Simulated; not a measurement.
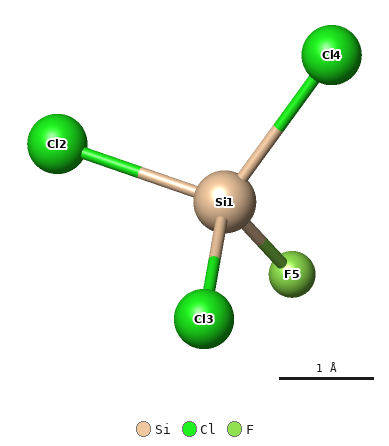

Fig. 1: The input geometry (ball-and-stick view, seen at a tilt; atoms are numbered from 1 in the order of the input). Bond lengths as drawn: Cl–Si 2.01 Å and F–Si 1.57 Å.

Single-point calculation of SiCl₃F

System: SiCl₃F.
Method: RKS PBE-D4/def2-TZVPP.

The geometry comes from this level: PBE0-D4/def2-TZVP.

The input
```yaml
crystal:
  periodic: [false, false, false]
  atoms:
    - {symbol: Si, position_ang: [-0.441714, 1.241204, -0.635976]}
    - {symbol: Cl, position_ang: [0.445131, 0.752060, -2.377228]}
    - {symbol: Cl, position_ang: [-2.108946, 0.145208, -0.358787]}
    - {symbol: Cl, position_ang: [-0.872411, 3.208448, -0.589484]}
    - {symbol: F, position_ang: [0.560480, 0.925010, 0.537114]}
basis:
  gaussian: {orbitals: def2-TZVPP}
hamiltonian: {xc: pbe, dispersion: d4}
```

Machine: 8 threads of Arm Neoverse V2, 23 GiB of memory available, shared host.

Launched with:
```bash
dft run in.yaml --threads 8 --pin off --events-out ev --progress --plain --max-ram 19148MiB
```

Log
```
Functional definition: PBE
  name "PBE"
  cite "Perdew, Burke & Ernzerhof, Phys. Rev. Lett. 77, 3865 (1996) doi:10.1103/PhysRevLett.77.3865"
  parent pbe
  parameter kappa = 0.804
  parameter beta = 0.06672455060314922
  exchange = pbe_x(kappa = kappa, mu = beta*pi^2/3)
  correlation = pbe_c(beta = beta)
1326 factors; their error is unknown
mean field evaluation 1: about -48147.1818 eV, gradient 3.9e1 eV
mean field evaluation 2: about -48140.8960 eV, gradient 7.8e1 eV
mean field evaluation 4: about -48149.4221 eV, gradient 1.1e0 eV
mean field evaluation 8: about -48149.3842 eV, gradient 1.0e-1 eV
mean field -48149.38423839 eV, -1769.4572339362 hartree, gradient 6.5e-5 eV, S^2 0.000000; 0 other end points of the search recorded, 0 dependent functions left out
reference -48149.38427395 eV, -1769.4572352427 hartree; 37, 37 occupied and 162, 162 virtual orbitals, 1326 factors
Total energy: -48149.60092617 eV, -1769.4651970650 hartree
```

Key numbers

| quantity | value |
| --- | --- |
| outcome | converged |
| total energy | −48149.6009 eV |
| mean-field energy | −48149.3843 eV |
| dispersion energy | −0.2167 eV |
| SCF solution under orbital rotations | stable |
| wall time | 0.65 s (CPU time 3.8 s) |
| peak memory | 0.64 GiB |
